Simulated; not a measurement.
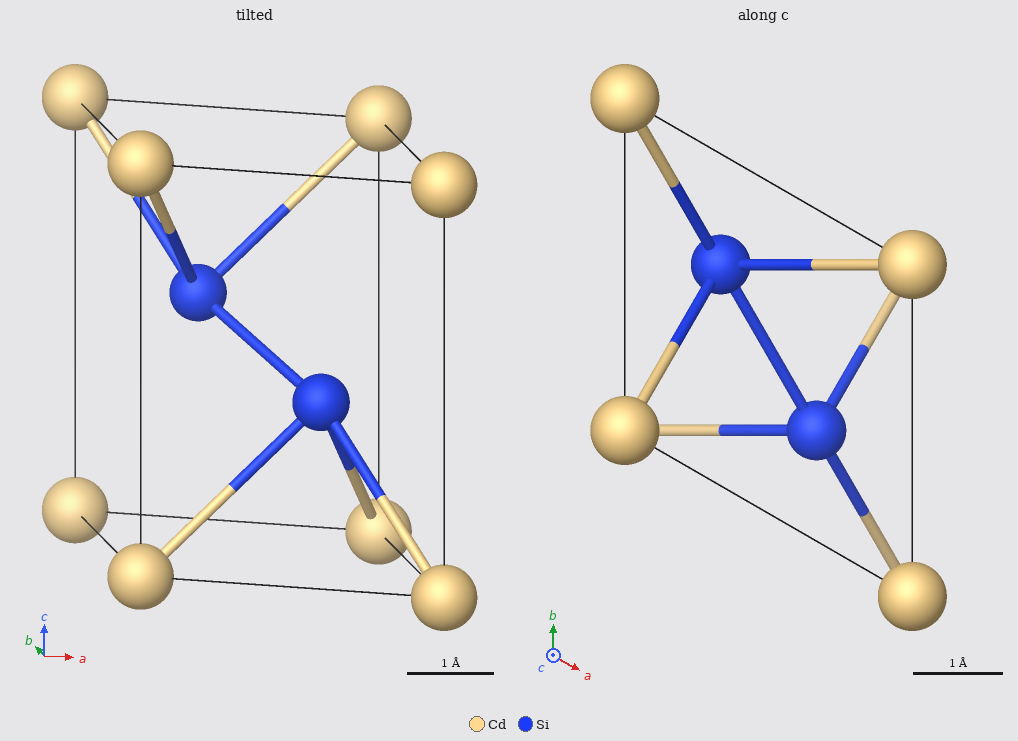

A ball-and-stick picture of a crystal structure, seen slightly off an axis and along the c axis. Atoms at the boundary of the unit cell (the box) are drawn once for each face, edge or corner they touch. Cell: a = 3.75 Å, b = 3.75 Å, c = 4.96 Å, α = 90.00°, β = 90.03°, γ = 120.01°.

The cell started as a structure type filled with these elements by a generator (whether the compound takes this form wasn't checked). Earlier steps of the study, as a rule a relaxation of our own, may have changed the cell and positions, so they can lie some per cent off the listed ones. The program was used for an electronic-structure calculation on it.

Q: Describe the arrangement of the atoms.

A: Chemical formula CdSi2. Within 0.01 Å the space group is P-3m1 (No. 164), primitive hexagonal. With Z = 1, the cell contains 1 Cd, 2 Si. Each Cd atom is coordinated by six Si in a distorted octahedral arrangement at about 2.9 Å. Each Si atom is coordinated by three Cd and three Si in a distorted octahedral arrangement (about 2.9 Å to Cd, 2.4 Å to Si). The bonds build a three-dimensional framework.

Computational set-up: DFT PBE, scalar-relativistic, plane waves, PAW, a 420 eV plane-wave basis, k-points about 0.14 Å⁻¹ apart, Gaussian smearing of 0.1 eV, no spin polarisation.

Q: How large a gap does the method give, if there is one?

A: A metal: bands cross the Fermi level.

Q: Predict the Bader charges.

A: Cd +0.31 e; Si -0.15 e.

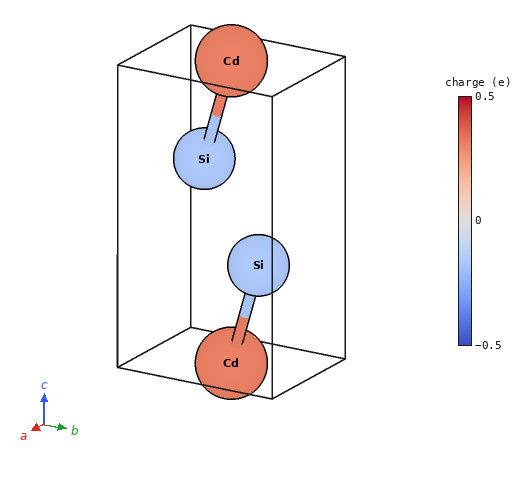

The atoms coloured by those charges. The run's cell of 3 atoms is drawn, so axes and origin can differ from the first picture.

Q: Does this geometry sit at a stationary point of the energy?

A: Yes. All forces vanish to within 0.01 eV/Å. The pressure is 0.0 GPa, close to zero.

Cost: the PBE single point behind this (3 atoms in its input) took 78 s of wall time on one thread of Intel Xeon Platinum 8488C (Sapphire Rapids), with a peak memory of 1 GiB. Launch command: `dft run input.yaml --threads 1 --pin off --max-ram 2560MiB --backend cpu --events-out ev --progress --plain --runs-dir out`. The host was shared, and the program was a development build.
